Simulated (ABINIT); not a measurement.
Two runs on LaAlH6 (R-3m).

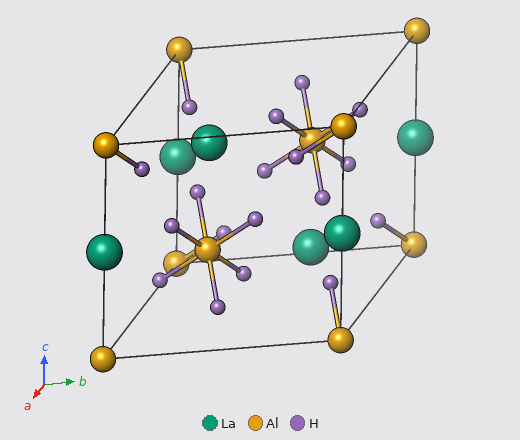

The structure (lanthanum teal, aluminium orange, hydrogen purple). Bonds to atoms that aren't drawn are left out. Some periodic images of atoms are drawn too.

It takes space group R-3m (No. 166, trigonal). Conventional cell: a = 6.516 Å, b = 6.516 Å, c = 6.291 Å, α = 90.00°, β = 90.00°, γ = 120.00°. Nearest to La lie 12 H at 2.44 Å. Nearest to Al lie 6 H at 1.72 Å. H has 1 Al at 1.72 Å and 5 H at 2.29 to 2.44 Å and 2 La at 2.44 Å nearest. Farther neighbours are not listed.

```xyz
8
Lattice="3.2580 1.8810 2.0971 -3.2580 1.8810 2.0971 0.0000 -3.7620 2.0971" Properties=species:S:1:pos:R:3 pbc="T T T"
La    0.0000    0.0000    3.1457
Al    0.0000    0.0000    0.0000
H     2.1116    1.2191    3.1952
H    -2.1116    1.2191    3.1952
H     0.0000   -2.4383    3.1952
H    -2.1116   -1.2191    3.0962
H     2.1116   -1.2191    3.0962
H     0.0000    2.4383    3.0962
```

The cell and positions are those that the Materials Project relaxed with its own functionals (PBE, PBE+U or r2SCAN), kept fixed. Spin-orbit coupling is left out unless a run names it.

The first (ABINIT, G0W0 on PBEsol, norm-conserving files, 2×2×2 mesh, 41 bands, screening to 87.1 eV, Godby-Needs plasmon pole) moved the gap on the mesh from 2.30 eV to 3.31 eV.

Q: What gap does the second give (ABINIT, QSGW on PBEsol, norm-conserving files, 2×2×2 mesh, 41 bands, screening to 87.1 eV, Godby-Needs plasmon pole, carried to self-consistency)?

3.73 eV, that is +0.42 eV from the first. Updating levels and orbitals weakens the screening, and without vertex terms the gap overshoots.

The 2×2×2 mesh is coarse for this cell, which bears on the long-range parts of exchange and screening.

In the updated screening the q = 0 part is built from Kohn-Sham bands under a rigid shift, the other q from the quasiparticle levels.

Measured cost of this study's runs, whether or not they are used above (ABINIT, PBEsol, LaAlH6, 8 atoms, cutoff 50 Ha), all on 4 MPI ranks of Arm Neoverse V2, shared host:

| run | k-mesh | bands | screening cutoff | frequencies | runs | wall time |
| --- | --- | --- | --- | --- | --- | --- |
| SCF | 6×6×6 | – | – | – | 1 | 99 s |
| states at fixed density | 2×2×2 | 45 | – | – | 1 | 12 s |
| screening | 2×2×2 | 41 | 3.2 Ha | plasmon pole | 1 | 5.1 s |
| G0W0 self-energy | 2×2×2 | 41 | 3.2 Ha | plasmon pole | 1 | 3.9 s |
| QSGW self-energy, one cycle | 2×2×2 | 41 | 3.2 Ha | plasmon pole | 3 | 8.3 to 8.6 s each |
| screening, one cycle | 2×2×2 | 41 | 3.2 Ha | plasmon pole | 4 | 3.1 to 4.7 s each |

Each time is that of one step. Some steps read the files of earlier runs, which need not all be listed here.

[Paths, hosts, dates, memory and timing lines, banners, echoed tables and standing remarks are left out of the program output.]

[Logs are printed without paths, hosts, clocks, repeated set-up lines and the standing remarks that a program may print on its own settings, such as how far it seeks lower states.]

[Runs of the session that timed out or met a known fault of the program may be left out.]

[Hosts, paths, dates, database ids (printed as entryN), source tags and the programs' standing remarks are cut or masked in the printed files.]

[G0W0 gaps are taken among the corrected bands and points alone; a level outside them can change the order at an edge.]

[Where the unnamed code stands beside ABINIT at settings called matched, ABINIT's density can come from a denser mesh and the files from another edition; pairs whose starting gaps differed by over 0.03 eV were left out, so agreement reads better than it is.]
